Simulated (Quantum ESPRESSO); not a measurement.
# AlN (F-43m): modes at Γ and the response to a field, part 2 of 2

Which modes does AlN (F-43m) have at the zone centre?

Quantum ESPRESSO 7.5; DFT LDA, scalar-relativistic, plane waves, JTH PAW pseudopotentials.

So far. Step 2 (A first look): A gap of 3.2 eV opens on this mesh, so the crystal is taken as an insulator; the start stands at -4.1 GPa. Step 4 (Ground state): The cell stands at 0.22 GPa, close enough for stiff modes, while soft ones can move. The relaxed cell has a = 4.338 Å (conventional setting).

### Step 5. Linear response at Γ

At q = 0 one unit cell holds all displacements; symmetry groups them into irreducible representations that are solved one by one. The response to a field gives ε∞ and the Born charges, which polar modes need.

The input, ph.in:

```
phonons
&inputph
   prefix = 'x'
   outdir = './tmp'
   fildyn = 'g.dyn'
   tr2_ph = 1.0d-18
   epsil = .true.
/
0.000000000000 0.000000000000 0.000000000000
```

The run is started by

```
OMP_NUM_THREADS=1 mpirun -n 4 ph.x -nk 4 -in ph.in > ph.out
```

What it wrote:

```text
[banners, grids, parts of the stress and lines that vanish by symmetry left out]
[banner, memory and clock lines left out]
Program PHONON v.7.5

     ./tmp/x.save/

     file Al.upf: wavefunction(s)  3S 0S 3P 0P renormalized
     file N.upf: wavefunction(s)  0S 0P renormalized

     IMPORTANT: XC functional enforced from input :
     Exchange-correlation= PW
                           (   1   4   0   0   0   0   0)
     Any further DFT definition will be discarded
     Please, verify this is what you really want

     G-vector sticks info

     Check: negative core charge=   -0.000005

     negative rho (up, down):  5.594E-04 0.000E+00
     Reading collected, re-writing distributed wavefunctions in ./tmp/

     Number and degeneracy of irreps per q-point
       N         xq(1)         xq(2)         xq(3)   N irreps
       1   0.000000000   0.000000000   0.000000000       2
        3   3

     Calculation of q =    0.0000000   0.0000000   0.0000000

     phonons

     bravais-lattice index     =            0
     lattice parameter (alat)  =       5.7961  a.u.
     unit-cell volume          =     137.6897 (a.u.)^3
     number of atoms/cell      =            2
     number of atomic types    =            2
     kinetic-energy cut-off    =      60.0000  Ry
     charge density cut-off    =     480.0000  Ry
     convergence threshold     =      1.0E-18
     beta                      =       0.7000
     number of iterations used =            4
     Exchange-correlation= PW
                           (   1   4   0   0   0   0   0)

     celldm(1)=    5.79614  celldm(2)=    0.00000  celldm(3)=    0.00000
     celldm(4)=    0.00000  celldm(5)=    0.00000  celldm(6)=    0.00000

     crystal axes: (cart. coord. in units of alat)
               a(1) = ( -0.7071  0.0000  0.7071 )
               a(2) = (  0.0000  0.7071  0.7071 )
               a(3) = ( -0.7071  0.7071  0.0000 )

     reciprocal axes: (cart. coord. in units 2 pi/alat)
               b(1) = ( -0.7071 -0.7071  0.7071 )
               b(2) = (  0.7071  0.7071  0.7071 )
               b(3) = ( -0.7071  0.7071 -0.7071 )

     Atoms inside the unit cell:

     Cartesian axes

     site n.  atom      mass           positions (alat units)
        1  Al     26.9815   tau(    1) = (    0.00000    0.00000    0.00000  )
        2  N      14.0070   tau(    2) = (   -1.06066    1.06066    1.06066  )

     Computing dynamical matrix for
                    q = (   0.0000000   0.0000000   0.0000000 )

     25 Sym.Ops. (with q -> -q+G )

     G cutoff =  408.4690  (  24357 G-vectors)     FFT grid: ( 45, 45, 45)
     G cutoff =  204.2345  (   8657 G-vectors)  smooth grid: ( 30, 30, 30)
     number of k points=    29
                       cart. coord. in units 2pi/alat
        k(    1) = (   0.0000000   0.0000000   0.0000000), wk =   0.0039062
        k(    2) = (  -0.0883883   0.0883883  -0.0883883), wk =   0.0312500
        k(    3) = (  -0.1767767   0.1767767  -0.1767767), wk =   0.0312500
        [... further k-points left out ...]

     PseudoPot. # 1 for Al read from file:
     ./pseudo/Al.upf
     Pseudo is Projector augmented-wave + core cor, Zval =  3.0
     Shape of augmentation charge: SINC**2
     Using radial grid of  982 points,  4 beta functions with:
                l(1) =   0
                l(2) =   0
                l(3) =   1
                l(4) =   1
     Q(r) pseudized with 0 coefficients

     PseudoPot. # 2 for N  read from file:
     ./pseudo/N.upf
     Pseudo is Projector augmented-wave + core cor, Zval =  5.0
     Shape of augmentation charge: SINC**2
     Using radial grid of  933 points,  4 beta functions with:
                l(1) =   0
                l(2) =   0
                l(3) =   1
                l(4) =   1
     Q(r) pseudized with 0 coefficients

     Mode symmetry, T_d (-43m)  point group:

     Electric field:
     Dielectric constant
     Born effective charges as d Force / d E

     Atomic displacements:
     There are    2 irreducible representations

     Representation     1      3 modes -  To be done

     Representation     2      3 modes -  To be done

     Alpha used in Ewald sum =   2.8000

     negative rho (up, down):  5.594E-04 0.000E+00

     Electric Fields Calculation

      iter #   1   av.it.:   5.6
      thresh= 1.000E-02 alpha_mix =  0.700 |ddv_scf|^2 =  2.706E-08

      iter #   2   av.it.:  10.1
      thresh= 1.645E-05 alpha_mix =  0.700 |ddv_scf|^2 =  2.340E-10

      iter #   3   av.it.:  10.3
      thresh= 1.530E-06 alpha_mix =  0.700 |ddv_scf|^2 =  1.620E-11

      iter #   4   av.it.:  10.3
      thresh= 4.024E-07 alpha_mix =  0.700 |ddv_scf|^2 =  1.311E-13

      iter #   5   av.it.:   9.5
      thresh= 3.621E-08 alpha_mix =  0.700 |ddv_scf|^2 =  2.423E-16

      iter #   6   av.it.:  10.2
      thresh= 1.557E-09 alpha_mix =  0.700 |ddv_scf|^2 =  1.568E-18

      iter #   7   av.it.:  10.3
      thresh= 1.252E-10 alpha_mix =  0.700 |ddv_scf|^2 =  1.756E-20

     End of electric fields calculation

          Dielectric constant in cartesian axis

          (       4.552409141       0.000000000       0.000000000 )
          (       0.000000000       4.552409141      -0.000000000 )
          (       0.000000000      -0.000000000       4.552409141 )

          Effective charges (d Force / dE) in cartesian axis without acoustic sum rule applied (asr)

           atom    1  Al    Mean Z*:        2.53295
      Ex  (        2.53295       -0.00000        0.00000 )
      Ey  (       -0.00000        2.53295       -0.00000 )
      Ez  (        0.00000       -0.00000        2.53295 )
           atom    2  N     Mean Z*:       -2.53644
      Ex  (       -2.53644        0.00000       -0.00000 )
      Ey  (        0.00000       -2.53644        0.00000 )
      Ez  (       -0.00000        0.00000       -2.53644 )

          Effective charges Sum: Mean:       -0.00349
             -0.00349        0.00000       -0.00000
              0.00000       -0.00349        0.00000
             -0.00000        0.00000       -0.00349

          Effective charges (d Force / dE) in cartesian axis with asr applied:
           atom    1  Al    Mean Z*:        2.53469
      E*x (        2.53469       -0.00000        0.00000 )
      E*y (       -0.00000        2.53469       -0.00000 )
      E*z (        0.00000       -0.00000        2.53469 )
           atom    2  N     Mean Z*:       -2.53469
      E*x (       -2.53469        0.00000       -0.00000 )
      E*y (        0.00000       -2.53469        0.00000 )
      E*z (       -0.00000        0.00000       -2.53469 )

     Representation #   1 modes #   1   2   3

     Self-consistent Calculation

      iter #   1   av.it.:   6.1
      thresh= 1.000E-02 alpha_mix =  0.700 |ddv_scf|^2 =  2.987E-07

      iter #   2   av.it.:  10.4
      thresh= 5.466E-05 alpha_mix =  0.700 |ddv_scf|^2 =  2.528E-09

      iter #   3   av.it.:  10.3
      thresh= 5.028E-06 alpha_mix =  0.700 |ddv_scf|^2 =  1.692E-11

      iter #   4   av.it.:  10.5
      thresh= 4.113E-07 alpha_mix =  0.700 |ddv_scf|^2 =  1.223E-13

      iter #   5   av.it.:  10.1
      thresh= 3.498E-08 alpha_mix =  0.700 |ddv_scf|^2 =  5.596E-16

      iter #   6   av.it.:  10.2
      thresh= 2.366E-09 alpha_mix =  0.700 |ddv_scf|^2 =  9.285E-18

      iter #   7   av.it.:  10.0
      thresh= 3.047E-10 alpha_mix =  0.700 |ddv_scf|^2 =  8.072E-20

     End of self-consistent calculation

     Convergence has been achieved

     Representation #   2 modes #   4   5   6

     Self-consistent Calculation

      iter #   1   av.it.:   4.2
      thresh= 1.000E-02 alpha_mix =  0.700 |ddv_scf|^2 =  1.320E-09

      iter #   2   av.it.:  10.6
      thresh= 3.633E-06 alpha_mix =  0.700 |ddv_scf|^2 =  8.468E-11

      iter #   3   av.it.:  10.3
      thresh= 9.202E-07 alpha_mix =  0.700 |ddv_scf|^2 =  1.804E-12

      iter #   4   av.it.:  10.4
      thresh= 1.343E-07 alpha_mix =  0.700 |ddv_scf|^2 =  1.492E-14

      iter #   5   av.it.:  10.7
      thresh= 1.222E-08 alpha_mix =  0.700 |ddv_scf|^2 =  4.765E-17

      iter #   6   av.it.:  10.6
      thresh= 6.903E-10 alpha_mix =  0.700 |ddv_scf|^2 =  1.545E-18

      iter #   7   av.it.:  10.5
      thresh= 1.243E-10 alpha_mix =  0.700 |ddv_scf|^2 =  1.734E-21

     End of self-consistent calculation

     Convergence has been achieved

     Number of q in the star =    1
     List of q in the star:
          1   0.000000000   0.000000000   0.000000000

          Dielectric constant in cartesian axis

          (       4.552409141       0.000000000       0.000000000 )
          (       0.000000000       4.552409141      -0.000000000 )
          (       0.000000000      -0.000000000       4.552409141 )

          Effective charges (d Force / dE) in cartesian axis without acoustic sum rule applied (asr)

           atom    1  Al    Mean Z*:        2.53295
      Ex  (        2.53295       -0.00000        0.00000 )
      Ey  (       -0.00000        2.53295       -0.00000 )
      Ez  (        0.00000       -0.00000        2.53295 )
           atom    2  N     Mean Z*:       -2.53644
      Ex  (       -2.53644        0.00000       -0.00000 )
      Ey  (        0.00000       -2.53644        0.00000 )
      Ez  (       -0.00000        0.00000       -2.53644 )

          Effective charges Sum: Mean:       -0.00349
             -0.00349        0.00000       -0.00000
              0.00000       -0.00349        0.00000
             -0.00000        0.00000       -0.00349

          Effective charges (d Force / dE) in cartesian axis with asr applied:
           atom    1  Al    Mean Z*:        2.53469
      E*x (        2.53469       -0.00000        0.00000 )
      E*y (       -0.00000        2.53469       -0.00000 )
      E*z (        0.00000       -0.00000        2.53469 )
           atom    2  N     Mean Z*:       -2.53469
      E*x (       -2.53469        0.00000       -0.00000 )
      E*y (        0.00000       -2.53469        0.00000 )
      E*z (       -0.00000        0.00000       -2.53469 )

     Diagonalizing the dynamical matrix

     q = (    0.000000000   0.000000000   0.000000000 )

 **************************************************************************
     freq (    1) =      -0.014745 [THz] =      -0.491854 [cm-1]
     freq (    2) =      -0.014745 [THz] =      -0.491854 [cm-1]
     freq (    3) =      -0.014745 [THz] =      -0.491854 [cm-1]
     freq (    4) =      20.037437 [THz] =     668.376938 [cm-1]
     freq (    5) =      20.037437 [THz] =     668.376938 [cm-1]
     freq (    6) =      20.037437 [THz] =     668.376938 [cm-1]
 **************************************************************************

     Mode symmetry, T_d (-43m)  point group:

     freq (   1-   3) =         -0.5  [cm-1]   --> T_2  G_15 P_4   I+R
     freq (   4-   6) =        668.4  [cm-1]   --> T_2  G_15 P_4   I+R
```

Elapsed: 17 s, on 4 MPI ranks of Intel Xeon at 2.60GHz (Ice Lake), shared host.

This step gave:

* miss of the charge sum rule: 0.003490 e
* largest acoustic frequency at the zone centre before the sum rule: -0.49 cm⁻¹
* highest optical zone-centre mode (no LO-TO term): 668.4 cm⁻¹
* lowest optical zone-centre mode: 668.4 cm⁻¹
* mean high-frequency dielectric constant: 4.552
* largest Born charge in size (third of the trace): 2.536 e

Born charge (rows field, columns displacement), before the sum rule (e), principal values of the symmetric part by kind of site:

```csv
atom,atoms with these values,low,middle,high,mean
Al1,1,2.53,2.53,2.53,2.53
N2,1,-2.54,-2.54,-2.54,-2.54
```

In full for Al1:

```
2.53 0.00 0.00
0.00 2.53 0.00
0.00 0.00 2.53
```

High-frequency dielectric tensor:

```
4.55 0.00 0.00
0.00 4.55 0.00
0.00 0.00 4.55
```

The acoustic modes at Γ come out as far as 0.5 cm⁻¹ from zero, where they should vanish, a small numerical error; the Born charges miss their sum rule by 0.0035 e, which is good.

### Step 6. Zone-centre analysis

A rigid shift of the crystal must cost nothing, but grids and finite bases break this; the acoustic sum rule is imposed before the matrix is diagonalised again. With Born charges the intensities follow, and the static dielectric tensor.

The input, dynmat.in:

```
&input
   fildyn = 'g.dyn'
   asr = 'simple'
   fileig = 'dynmat.eig'
   lperm = .true.
/
```

The run is started by

```
dynmat.x -in dynmat.in > dynmat.out
```

What it wrote:

```text
[banner, memory and clock lines left out]
Program DYNMAT v.7.5

     Reading Dynamical Matrix from file g.dyn
     ...Force constants read
     ...epsilon and Z* read
     A direction for q was not specified:TO-LO splitting will be absent

     Polarizability (A^3 units)
     multiply by 0.457847 for Clausius-Mossotti correction
         5.767903    0.000000    0.000000
         0.000000    5.767903   -0.000000
         0.000000   -0.000000    5.767903

     IR activities are in (D/A)^2/amu units

# mode   [cm-1]    [THz]      IR
    1      0.00    0.0000    0.0000
    2      0.00    0.0000    0.0000
    3      0.00    0.0000    0.0000
    4    668.38   20.0374   16.0757
    5    668.38   20.0374   16.0757
    6    668.38   20.0374   16.0757

Electronic dielectric permittivity tensor (relative, adimensional)
         4.552409    0.000000    0.000000
         0.000000    4.552409   -0.000000
         0.000000   -0.000000    4.552409

 ... with zone-center polar mode contributions
         8.314029    0.000000    0.000000
         0.000000    8.314029    0.000000
         0.000000    0.000000    8.314029
```

Wall time 0.59 s (1 thread).

This step gave:

- mean static dielectric constant: 8.314

Unit eigenvectors of the mass-weighted matrix after the sum rule; no LO-TO term. The modes at Γ (shares of kinetic energy by element, %):

```csv
mode,frequency (cm⁻¹),symmetry,Al %,N %
1,0.0,acoustic,66,34
2,0.0,acoustic,66,34
3,0.0,acoustic,66,34
4,668.4,T2,34,66
5,668.4,T2,34,66
6,668.4,T2,34,66
```

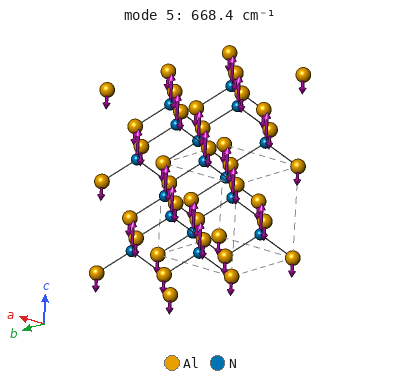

Displacement patterns of mode 5 at Γ; arrows are exaggerated. Bonds to atoms that aren't drawn are left out. 1×2×2 conventional cells are drawn. Some periodic images of atoms are drawn too.

Degenerate modes summed, no LO-TO term. Infrared lines, with heights relative to the strongest:

```csv
position (cm⁻¹),lines merged,label,"IR intensity, relative"
668,3,T2,100
```

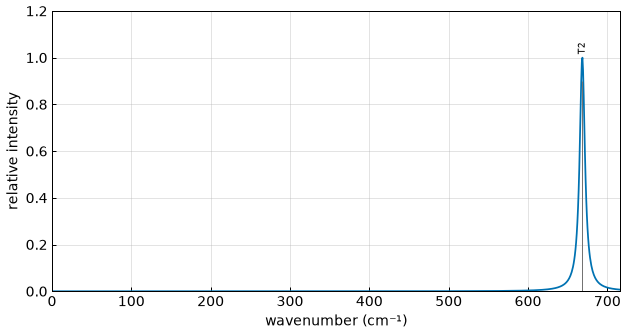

The infrared spectrum, broadened with Lorentzians of width 8 cm⁻¹; bars mark the lines.

Static dielectric tensor (ions relaxed, fixed cell):

```
8.31 0.00 0.00
0.00 8.31 0.00
0.00 0.00 8.31
```

The rule moves no optical mode by more than 0.1 cm⁻¹.

### Step 7. The LO-TO splitting (1 0 0)

A longitudinal polar mode sets up a macroscopic field that stiffens it; the term hangs on the direction from which q goes to zero.

The input, dynmat.in:

```
&input
   fildyn = 'g.dyn'
   asr = 'simple'
   fileig = 'dynmat.eig'
   q(1) = 1.0
   q(2) = 0.0
   q(3) = 0.0
/
```

The run is started by

```
dynmat.x -in dynmat.in > dynmat.out
```

What it wrote:

```text
[banner, memory and clock lines left out]
Program DYNMAT v.7.5

     Reading Dynamical Matrix from file g.dyn
     ...Force constants read
     ...epsilon and Z* read

     Polarizability (A^3 units)
     multiply by 0.457847 for Clausius-Mossotti correction
         5.767903    0.000000    0.000000
         0.000000    5.767903   -0.000000
         0.000000   -0.000000    5.767903

     IR activities are in (D/A)^2/amu units

# mode   [cm-1]    [THz]      IR
    1      0.00    0.0000    0.0000
    2      0.00    0.0000    0.0000
    3      0.00    0.0000    0.0000
    4    668.38   20.0374   16.0757
    5    668.38   20.0374   16.0757
    6    903.25   27.0787   16.0757
```

Elapsed: 0.59 s, on 1 thread.

This step gave:

| Property | Result |
| --- | --- |
| highest mode moved by the LO-TO term | 903.2 cm⁻¹ |

Zone-centre frequencies as printed; negative means imaginary. Modes:

```csv
mode,frequency (cm⁻¹)
1,0
2,0
3,0
4,668.4
5,668.4
6,903.2
```

The field moves one mode, from 668 to 903 cm⁻¹; the others stay.

### Step 8. Results

```
space group after relaxation                                           : F-43m
volume per atom                                                        : 10.2 Å³
gap on the k-mesh                                                      : 3.24 eV
highest optical zone-centre mode (no LO-TO term)                       : 668.4 cm⁻¹
highest mode moved by the LO-TO term                                   : 903.2 cm⁻¹
mean high-frequency dielectric constant                                : 4.55
largest Born charge in size (third of the trace)                       : 2.54 e
mean static dielectric constant                                        : 8.31
imaginary optical modes at the zone centre (no q mesh in this session) : none
```

**Reading.** At the LDA level the optical modes of AlN (F-43m) at the zone centre (no LO-TO term) lie at 668 cm⁻¹. Along the directions run, the highest mode that the macroscopic field moves lies at 903 cm⁻¹. Lattice motion raises the mean dielectric constant from 4.552 to 8.314. The Born charge of Al is 2.533 e against a formal charge of +3, somewhat under it. The Lyddane-Sachs-Teller relation holds: (ωLO/ωTO)² is 1.83 and ε₀/ε∞ is 1.83. These are harmonic frequencies at zero temperature: anharmonic shifts and linewidths and thermal expansion are left out. The structure comes from a database and need not be the phase that is stable at ambient conditions.

[Host names and launcher messages were left out of these logs when they were recorded.]

[Logs are printed without paths, hosts, clocks, repeated set-up lines and the standing remarks that a program may print on its own settings, such as how far it seeks lower states.]

[Hosts, paths, dates, database ids (printed as entryN), source tags and the programs' standing remarks are cut or masked in the printed files.]
